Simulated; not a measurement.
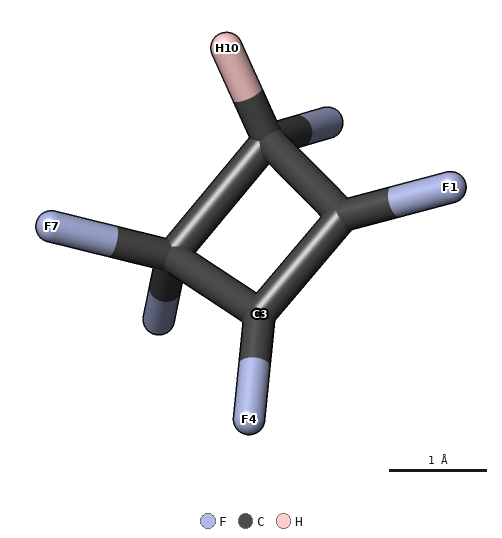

The structure as given in the input (stick view, seen at a tilt; atoms are numbered from 1 in the order of the input).

# Run report: C4HF5, molecular dynamics (part 1 of 3)

The run: molecular dynamics of C4HF5, SMILES FC1=C(F)C(F)(F)C1F. Method and program: RKS BLYP-d3bj/def2-SVP.

The geometry comes from this level: PBE0-D4/def2-TZVP. Figures and captions count atoms from 1; the log counts them from 0 in places.

### Input
```yaml
crystal:
  periodic: [false, false, false]
  atoms:
    - {symbol: F, position_ang: [-1.418847, -1.887771, 0.580140]}
    - {symbol: C, position_ang: [-0.707166, -0.824179, 0.327320]}
    - {symbol: C, position_ang: [-0.685600, 0.422217, 0.799680]}
    - {symbol: F, position_ang: [-1.328431, 1.074972, 1.728971]}
    - {symbol: C, position_ang: [0.457729, 0.824927, -0.072137]}
    - {symbol: F, position_ang: [0.218165, 1.753842, -1.007933]}
    - {symbol: F, position_ang: [1.586019, 1.188960, 0.571363]}
    - {symbol: C, position_ang: [0.445907, -0.641781, -0.604397]}
    - {symbol: F, position_ang: [0.157498, -0.758507, -1.931565]}
    - {symbol: H, position_ang: [1.357826, -1.203781, -0.388542]}
basis:
  gaussian: {orbitals: def2-SVP}
hamiltonian: {xc: {name: BLYP}, dispersion: d3bj}
md: {timestep: 2 fs, n_steps: 50, ensemble: nvt_nose_hoover, temperature: 1000, initial_velocities: maxwell_boltzmann, seed: 453}
```

Machine: 4 threads of Intel Xeon, 31 GiB of memory available, shared host.

Launched with:
```bash
dft run in.yaml --threads 4 --pin off --events-out ev --progress --plain --max-ram 11315MiB
```

### What the program printed
```
Functional definition: BLYP
  name "BLYP"
  cite "Becke, Phys. Rev. A 38, 3098 (1988) doi:10.1103/PhysRevA.38.3098"
  cite "Lee, Yang & Parr, Phys. Rev. B 37, 785 (1988) doi:10.1103/PhysRevB.37.785"
  parameter beta = 0.0042
  parameter a = 0.04918
  parameter b = 0.132
  parameter c = 0.2533
  parameter d = 0.349
  exchange = b88_x(beta = beta)
  correlation = lyp_c(a = a, b = b, c = c, d = d)
1430 factors; their error is unknown
mean field evaluation 1: about -17725.6383 eV, gradient 4.8e1 eV
mean field evaluation 2: about -17725.0975 eV, gradient 5.2e1 eV
mean field evaluation 4: about -17730.0850 eV, gradient 3.2e0 eV
mean field evaluation 8: about -17730.1049 eV, gradient 3.4e-1 eV
mean field evaluation 16: about -17729.9813 eV, gradient 9.4e-4 eV
mean field -17729.98132514 eV, -651.5647958858 hartree, gradient 3.5e-5 eV, S^2 0.000000; 0 other end points of the search recorded, 0 dependent functions left out
the calculation of the forces begins
reference -17729.98155049 eV, -651.5648041674 hartree; 35, 35 occupied and 96, 96 virtual orbitals, 1430 factors
md step     0: t =     0.00 fs  T =  1000.0 K  F+E_penalty+E_count = -17730.41317573 eV  E_kin = 1.034080 eV  conserved = -17729.37909574 eV  (31 SCF iters)
these checks for a lower state are left out or cut short: starts, cluster_reference, orbital_swaps, neighbouring_geometries, increment
1430 factors; their error is unknown
mean field -17729.76533215 eV, -651.5568582900 hartree, gradient 1.7e-5 eV, S^2 0.000000; 0 other end points of the search recorded, 0 dependent functions left out
the calculation of the forces begins
reference -17729.76555464 eV, -651.5568664664 hartree; 35, 35 occupied and 96, 96 virtual orbitals, 1430 factors
md step     1: t =     2.00 fs  T =   854.0 K  F+E_penalty+E_count = -17730.19850665 eV  E_kin = 0.883062 eV  conserved = -17729.31545731 eV  (31 SCF iters, 5 dispersion substeps)
[... from here on the SCF iterations and repeated set-up lines of each step are left out, up to the last step ...]
md step     2: t =     4.00 fs  T =   748.0 K  F+E_penalty+E_count = -17730.13436516 eV  E_kin = 0.773518 eV  conserved = -17729.36096316 eV  (31 SCF iters, 5 dispersion substeps)
md step     3: t =     6.00 fs  T =   526.4 K  F+E_penalty+E_count = -17729.87077743 eV  E_kin = 0.544381 eV  conserved = -17729.32672924 eV  (33 SCF iters, 5 dispersion substeps)
md step     4: t =     8.00 fs  T =   438.6 K  F+E_penalty+E_count = -17729.77808897 eV  E_kin = 0.453546 eV  conserved = -17729.32522333 eV  (32 SCF iters, 5 dispersion substeps)
md step     5: t =    10.00 fs  T =   512.5 K  F+E_penalty+E_count = -17729.88617520 eV  E_kin = 0.530016 eV  conserved = -17729.35740516 eV  (32 SCF iters, 5 dispersion substeps)
md step     6: t =    12.00 fs  T =   469.0 K  F+E_penalty+E_count = -17729.80079053 eV  E_kin = 0.485029 eV  conserved = -17729.31778906 eV  (33 SCF iters, 5 dispersion substeps)
md step     7: t =    14.00 fs  T =   543.3 K  F+E_penalty+E_count = -17729.92584766 eV  E_kin = 0.561827 eV  conserved = -17729.36708029 eV  (32 SCF iters, 5 dispersion substeps)
md step     8: t =    16.00 fs  T =   518.6 K  F+E_penalty+E_count = -17729.87948669 eV  E_kin = 0.536291 eV  conserved = -17729.34754036 eV  (31 SCF iters, 5 dispersion substeps)
md step     9: t =    18.00 fs  T =   424.8 K  F+E_penalty+E_count = -17729.76749724 eV  E_kin = 0.439237 eV  conserved = -17729.33393826 eV  (32 SCF iters, 5 dispersion substeps)
md step    10: t =    20.00 fs  T =   438.3 K  F+E_penalty+E_count = -17729.80038674 eV  E_kin = 0.453281 eV  conserved = -17729.35421487 eV  (33 SCF iters, 5 dispersion substeps)
md step    11: t =    22.00 fs  T =   348.4 K  F+E_penalty+E_count = -17729.69455896 eV  E_kin = 0.360320 eV  conserved = -17729.34283822 eV  (33 SCF iters, 5 dispersion substeps)
md step    12: t =    24.00 fs  T =   380.5 K  F+E_penalty+E_count = -17729.72582918 eV  E_kin = 0.393416 eV  conserved = -17729.34259810 eV  (32 SCF iters, 5 dispersion substeps)
md step    13: t =    26.00 fs  T =   517.6 K  F+E_penalty+E_count = -17729.88014122 eV  E_kin = 0.535259 eV  conserved = -17729.35726148 eV  (32 SCF iters, 5 dispersion substeps)
md step    14: t =    28.00 fs  T =   509.7 K  F+E_penalty+E_count = -17729.84630849 eV  E_kin = 0.527076 eV  conserved = -17729.33433682 eV  (32 SCF iters, 5 dispersion substeps)
md step    15: t =    30.00 fs  T =   594.5 K  F+E_penalty+E_count = -17729.94196981 eV  E_kin = 0.614782 eV  conserved = -17729.34545971 eV  (33 SCF iters, 5 dispersion substeps)
md step    16: t =    32.00 fs  T =   619.7 K  F+E_penalty+E_count = -17729.98867021 eV  E_kin = 0.640803 eV  conserved = -17729.36984649 eV  (32 SCF iters, 5 dispersion substeps)
md step    17: t =    34.00 fs  T =   523.0 K  F+E_penalty+E_count = -17729.81877088 eV  E_kin = 0.540832 eV  conserved = -17729.30360828 eV  (33 SCF iters, 5 dispersion substeps)
md step    18: t =    36.00 fs  T =   626.4 K  F+E_penalty+E_count = -17729.97989668 eV  E_kin = 0.647703 eV  conserved = -17729.36181960 eV  (32 SCF iters, 5 dispersion substeps)
md step    19: t =    38.00 fs  T =   584.3 K  F+E_penalty+E_count = -17729.90327596 eV  E_kin = 0.604171 eV  conserved = -17729.33311491 eV  (53 SCF iters, 5 dispersion substeps)
md step    20: t =    40.00 fs  T =   576.6 K  F+E_penalty+E_count = -17729.89018808 eV  E_kin = 0.596248 eV  conserved = -17729.33237751 eV  (32 SCF iters, 5 dispersion substeps)
md step    21: t =    42.00 fs  T =   618.7 K  F+E_penalty+E_count = -17729.95726015 eV  E_kin = 0.639736 eV  conserved = -17729.36075845 eV  (32 SCF iters, 5 dispersion substeps)
md step    22: t =    44.00 fs  T =   503.6 K  F+E_penalty+E_count = -17729.78184015 eV  E_kin = 0.520782 eV  conserved = -17729.30900410 eV  (32 SCF iters, 5 dispersion substeps)
md step    23: t =    46.00 fs  T =   567.0 K  F+E_penalty+E_count = -17729.90250208 eV  E_kin = 0.586274 eV  conserved = -17729.36891523 eV  (32 SCF iters, 5 dispersion substeps)
md step    24: t =    48.00 fs  T =   539.6 K  F+E_penalty+E_count = -17729.84615837 eV  E_kin = 0.557945 eV  conserved = -17729.34603297 eV  (31 SCF iters, 5 dispersion substeps)
md step    25: t =    50.00 fs  T =   472.0 K  F+E_penalty+E_count = -17729.75291325 eV  E_kin = 0.488092 eV  conserved = -17729.32755457 eV  (31 SCF iters, 5 dispersion substeps)
md step    26: t =    52.00 fs  T =   599.2 K  F+E_penalty+E_count = -17729.90226588 eV  E_kin = 0.619614 eV  conserved = -17729.35085484 eV  (31 SCF iters, 5 dispersion substeps)
md step    27: t =    54.00 fs  T =   643.1 K  F+E_penalty+E_count = -17729.94967836 eV  E_kin = 0.664984 eV  conserved = -17729.35948640 eV  (31 SCF iters, 5 dispersion substeps)
md step    28: t =    56.00 fs  T =   635.8 K  F+E_penalty+E_count = -17729.91316775 eV  E_kin = 0.657458 eV  conserved = -17729.33751620 eV  (32 SCF iters, 5 dispersion substeps)
md step    29: t =    58.00 fs  T =   669.9 K  F+E_penalty+E_count = -17729.95862643 eV  E_kin = 0.692706 eV  conserved = -17729.35512495 eV  (32 SCF iters, 5 dispersion substeps)
md step    30: t =    60.00 fs  T =   554.5 K  F+E_penalty+E_count = -17729.80302556 eV  E_kin = 0.573356 eV  conserved = -17729.32602151 eV  (33 SCF iters, 5 dispersion substeps)
md step    31: t =    62.00 fs  T =   586.3 K  F+E_penalty+E_count = -17729.83557618 eV  E_kin = 0.606265 eV  conserved = -17729.33256361 eV  (34 SCF iters, 5 dispersion substeps)
md step    32: t =    64.00 fs  T =   675.6 K  F+E_penalty+E_count = -17729.95120166 eV  E_kin = 0.698667 eV  conserved = -17729.36367237 eV  (34 SCF iters, 5 dispersion substeps)
md step    33: t =    66.00 fs  T =   598.8 K  F+E_penalty+E_count = -17729.81391221 eV  E_kin = 0.619222 eV  conserved = -17729.31400338 eV  (34 SCF iters, 5 dispersion substeps)
md step    34: t =    68.00 fs  T =   583.8 K  F+E_penalty+E_count = -17729.83517423 eV  E_kin = 0.603721 eV  conserved = -17729.35857626 eV  (33 SCF iters, 5 dispersion substeps)
md step    35: t =    70.00 fs  T =   473.7 K  F+E_penalty+E_count = -17729.68247246 eV  E_kin = 0.489814 eV  conserved = -17729.32697347 eV  (34 SCF iters, 5 dispersion substeps)
md step    36: t =    72.00 fs  T =   485.3 K  F+E_penalty+E_count = -17729.68247616 eV  E_kin = 0.501812 eV  conserved = -17729.32172588 eV  (32 SCF iters, 5 dispersion substeps)
md step    37: t =    74.00 fs  T =   684.2 K  F+E_penalty+E_count = -17729.91334691 eV  E_kin = 0.707510 eV  conserved = -17729.35538439 eV  (33 SCF iters, 5 dispersion substeps)
md step    38: t =    76.00 fs  T =   768.2 K  F+E_penalty+E_count = -17729.95847110 eV  E_kin = 0.794332 eV  conserved = -17729.32443330 eV  (32 SCF iters, 5 dispersion substeps)
md step    39: t =    78.00 fs  T =   879.9 K  F+E_penalty+E_count = -17730.10353011 eV  E_kin = 0.909914 eV  conserved = -17729.36626598 eV  (32 SCF iters, 5 dispersion substeps)
md step    40: t =    80.00 fs  T =   848.1 K  F+E_penalty+E_count = -17730.03395732 eV  E_kin = 0.877027 eV  conserved = -17729.34263156 eV  (32 SCF iters, 5 dispersion substeps)
md step    41: t =    82.00 fs  T =   772.4 K  F+E_penalty+E_count = -17729.93001620 eV  E_kin = 0.798695 eV  conserved = -17729.32935171 eV  (34 SCF iters, 5 dispersion substeps)
md step    42: t =    84.00 fs  T =   825.2 K  F+E_penalty+E_count = -17729.99746731 eV  E_kin = 0.853354 eV  conserved = -17729.35441070 eV  (32 SCF iters, 5 dispersion substeps)
md step    43: t =    86.00 fs  T =   715.0 K  F+E_penalty+E_count = -17729.87071038 eV  E_kin = 0.739338 eV  conserved = -17729.35358551 eV  (32 SCF iters, 5 dispersion substeps)
md step    44: t =    88.00 fs  T =   621.1 K  F+E_penalty+E_count = -17729.73962690 eV  E_kin = 0.642281 eV  conserved = -17729.33000776 eV  (33 SCF iters, 5 dispersion substeps)
md step    45: t =    90.00 fs  T =   670.9 K  F+E_penalty+E_count = -17729.80053826 eV  E_kin = 0.693782 eV  conserved = -17729.34966267 eV  (31 SCF iters, 5 dispersion substeps)
md step    46: t =    92.00 fs  T =   605.6 K  F+E_penalty+E_count = -17729.70041231 eV  E_kin = 0.626222 eV  conserved = -17729.32733560 eV  (31 SCF iters, 5 dispersion substeps)
md step    47: t =    94.00 fs  T =   640.6 K  F+E_penalty+E_count = -17729.73904990 eV  E_kin = 0.662419 eV  conserved = -17729.33989211 eV  (31 SCF iters, 5 dispersion substeps)
md step    48: t =    96.00 fs  T =   607.4 K  F+E_penalty+E_count = -17729.72143557 eV  E_kin = 0.628059 eV  conserved = -17729.36687200 eV  (32 SCF iters, 5 dispersion substeps)
md step    49: t =    98.00 fs  T =   376.7 K  F+E_penalty+E_count = -17729.39291798 eV  E_kin = 0.389498 eV  conserved = -17729.28507368 eV  (32 SCF iters, 5 dispersion substeps)
these checks for a lower state are left out or cut short: starts, cluster_reference, orbital_swaps, neighbouring_geometries, increment
1430 factors; their error is unknown
mean field -17729.14098863 eV, -651.5339140887 hartree, gradient 1.4e-5 eV, S^2 0.000000; 0 other end points of the search recorded, 0 dependent functions left out
the calculation of the forces begins
reference -17729.14121529 eV, -651.5339224185 hartree; 35, 35 occupied and 96, 96 virtual orbitals, 1430 factors
1430 factors; their error is unknown
mean field evaluation 416: about -17729.2633 eV, gradient 2.8e-2 eV
mean field -17729.14098863 eV, -651.5339140887 hartree, gradient 2.4e-5 eV, S^2 0.000000; 1 other end points of the search recorded, 0 dependent functions left out
the calculation of the forces begins
reference -17729.14121529 eV, -651.5339224185 hartree; 35, 35 occupied and 96, 96 virtual orbitals, 1430 factors
md step    50: t =   100.00 fs  T =   484.6 K  F+E_penalty+E_count = -17729.57305721 eV  E_kin = 0.501073 eV  conserved = -17729.36090314 eV  (53 SCF iters, 5 dispersion substeps)
```

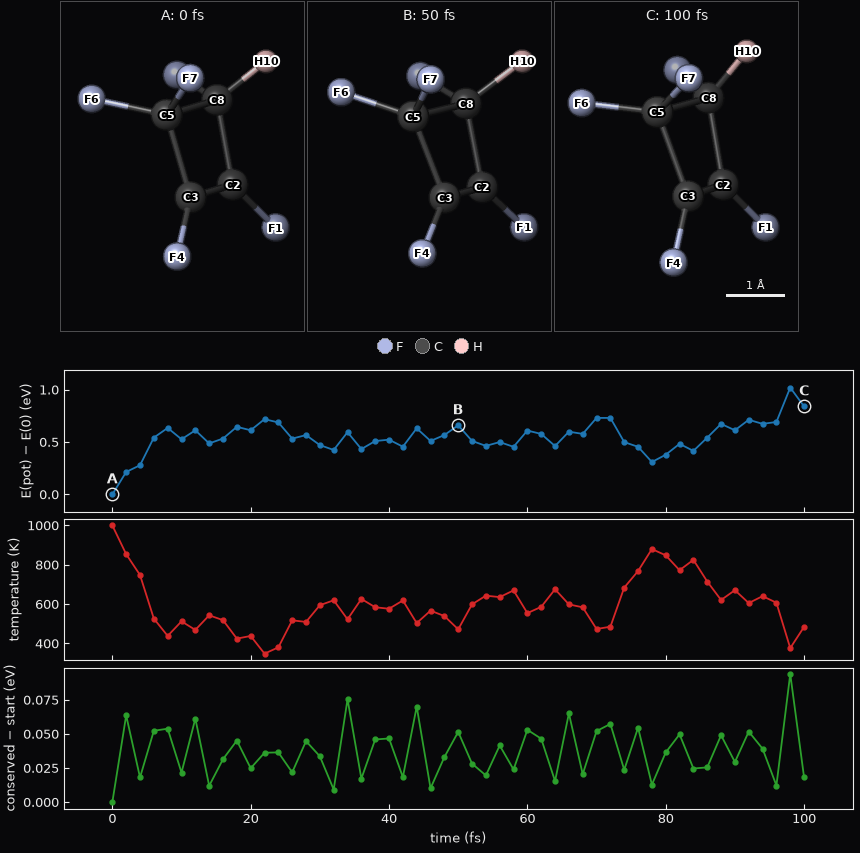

Frames of the molecular dynamics (ball-and-stick, seen at a tilt) above the curves, on which the letters mark them. The trajectory kept here has 51 frames over 100 fs. The temperature starts at 1000 K, ranges from 348 to 1000 K and averages 634 K over the second half. The potential energy ends 0.840 eV above its first value. The conserved quantity stays within 0.094 eV. After an unweighted best fit of the last frame on the first, the root-mean-square displacement is 0.14 Å, and H10 has moved furthest (0.23 Å).

```
Total energy: -17729.57328388 eV, -651.5498006460 hartree
Atom 0 at    -1.395420    -1.759034     0.617669 Å, force    -2.402147    -3.593860     0.768947 eV/Å
Atom 1 at    -0.711659    -0.754694     0.318008 Å, force     2.757622     2.199027    -0.513949 eV/Å
Atom 2 at    -0.592549     0.461774     0.915350 Å, force    -0.582500    -1.625335    -3.132048 eV/Å
Atom 3 at    -1.429278     0.999618     1.752603 Å, force    -0.238762     1.252478     1.409381 eV/Å
Atom 4 at     0.480295     0.867365    -0.137310 Å, force    -2.389076    -0.860033     1.571116 eV/Å
Atom 5 at     0.166574     1.854873    -0.959681 Å, force     0.276464     1.017752    -1.035603 eV/Å
Atom 6 at     1.581282     1.076568     0.556316 Å, force     2.913846     1.343086     0.283866 eV/Å
Atom 7 at     0.448830    -0.622592    -0.671274 Å, force    -0.036661     0.758500    -0.040705 eV/Å
Atom 8 at     0.212918    -0.921449    -2.002050 Å, force    -0.711931     0.492229    -0.152035 eV/Å
Atom 9 at     1.475182    -0.958359    -0.532502 Å, force     0.413145    -0.983844     0.841029 eV/Å
Dipole moment:     0.046611    -0.102451     0.171047 e Å
```

### Trajectory as extended XYZ (Å, eV, eV/Å), 51 frames, from step=0 to step=50
```
10
Properties=species:S:1:pos:R:3:forces:R:3 step=0 time_fs=0.0 energy=-17730.41318 temperature=1000.0
F    -1.4188   -1.8878    0.5801   -0.6164  -0.9199   0.2216
C    -0.7072   -0.8242    0.3273    0.0298  -0.6581  -0.2412
C    -0.6856    0.4222    0.7997    0.0368   0.6408   0.1638
F    -1.3284    1.0750    1.7290   -0.5792   0.5664   0.8156
C     0.4577    0.8249   -0.0721    0.0494  -0.0569   0.0862
F     0.2182    1.7538   -1.0079   -0.2488   0.6880  -0.8173
F     1.5860    1.1890    0.5714    0.8741   0.2336   0.5516
C     0.4459   -0.6418   -0.6044    0.0926  -0.1326  -0.0832
F     0.1575   -0.7585   -1.9316   -0.1597  -0.0716  -0.8862
H     1.3578   -1.2038   -0.3885    0.5214  -0.2897   0.1892
10
Properties=species:S:1:pos:R:3:forces:R:3 step=1 time_fs=2.0 energy=-17730.19851 temperature=854.0
F    -1.4047   -1.8727    0.5668   -1.4154  -2.0375   0.5772
C    -0.6985   -0.8309    0.3444    0.4565   1.0685  -0.4379
C    -0.7003    0.4445    0.7923    0.3826  -1.0827  -0.4193
F    -1.3207    1.0742    1.7283   -0.9807   1.1040   1.3744
C     0.4489    0.8044   -0.0599    0.7108   1.1008  -0.4556
F     0.2033    1.7395   -1.0246    0.0974   0.1605  -0.1787
F     1.5987    1.1902    0.5922    0.0107  -0.0423   0.0238
C     0.4435   -0.6619   -0.5989   -2.4083   1.9287  -0.7068
F     0.1516   -0.7470   -1.9419    0.1248  -0.2837  -0.2318
H     1.3052   -1.1439   -0.3347    3.0216  -1.9164   0.4546
10
Properties=species:S:1:pos:R:3:forces:R:3 step=2 time_fs=4.0 energy=-17730.13437 temperature=748.0
F    -1.3934   -1.8618    0.5546   -2.0174  -2.8465   0.8292
C    -0.6885   -0.8342    0.3600    0.5931   2.0988  -0.6286
C    -0.7138    0.4632    0.7836    0.5750  -2.1799  -0.6258
F    -1.3150    1.0757    1.7305   -1.1964   1.4254   1.7005
C     0.4423    0.7873   -0.0491    1.2952   2.0082  -0.9316
F     0.1886    1.7254   -1.0416    0.3946  -0.1901   0.3341
F     1.6115    1.1914    0.6130   -0.7013  -0.2657  -0.4174
C     0.4333   -0.6757   -0.5956    0.4772   0.9311   0.0187
F     0.1459   -0.7361   -1.9528    0.3077  -0.4528   0.3919
H     1.3682   -1.1574   -0.2635    0.2724  -0.5285  -0.6709
10
Properties=species:S:1:pos:R:3:forces:R:3 step=3 time_fs=6.0 energy=-17729.87078 temperature=526.4
F    -1.3862   -1.8566    0.5442   -2.1571  -2.9655   0.9354
C    -0.6765   -0.8307    0.3737    0.2871   1.8779  -0.8031
C    -0.7254    0.4750    0.7728    0.5977  -2.2909  -0.2507
F    -1.3117    1.0801    1.7361   -1.1492   1.4027   1.5676
C     0.4399    0.7767   -0.0413    1.7224   2.5055  -1.2747
F     0.1747    1.7110   -1.0580    0.6410  -0.3678   0.7067
F     1.6228    1.1921    0.6330   -1.2278  -0.4007  -0.7579
C     0.4247   -0.6866   -0.5923    2.5612   0.4131   0.3661
F     0.1408   -0.7262   -1.9629    0.3822  -0.5720   0.9126
H     1.4416   -1.1911   -0.2179   -1.6575   0.3977  -1.4021
10
Properties=species:S:1:pos:R:3:forces:R:3 step=4 time_fs=8.0 energy=-17729.77809 temperature=438.6
F    -1.3834   -1.8575    0.5356   -1.8301  -2.4203   0.9251
C    -0.6635   -0.8212    0.3847   -0.3689   0.5895  -0.9738
C    -0.7352    0.4794    0.7613    0.5580  -1.5158   0.5582
F    -1.3108    1.0873    1.7449   -0.9062   1.0877   1.0240
C     0.4430    0.7742   -0.0376    1.8249   2.5839  -1.4080
F     0.1621    1.6959   -1.0729    0.8548  -0.3955   0.9470
F     1.6316    1.1919    0.6515   -1.5609  -0.4383  -1.0146
C     0.4243   -0.6962   -0.5878    2.8803   0.6511   0.0424
F     0.1366   -0.7173   -1.9711    0.3930  -0.6467   1.2870
H     1.4516   -1.2096   -0.2260   -1.8450   0.5042  -1.3872
```

The run behind this (10 atoms in its input) took 39 s of wall time on 4 threads of Intel Xeon 6975P-C. The machine was shared, so the time is rough. The program was a development build.
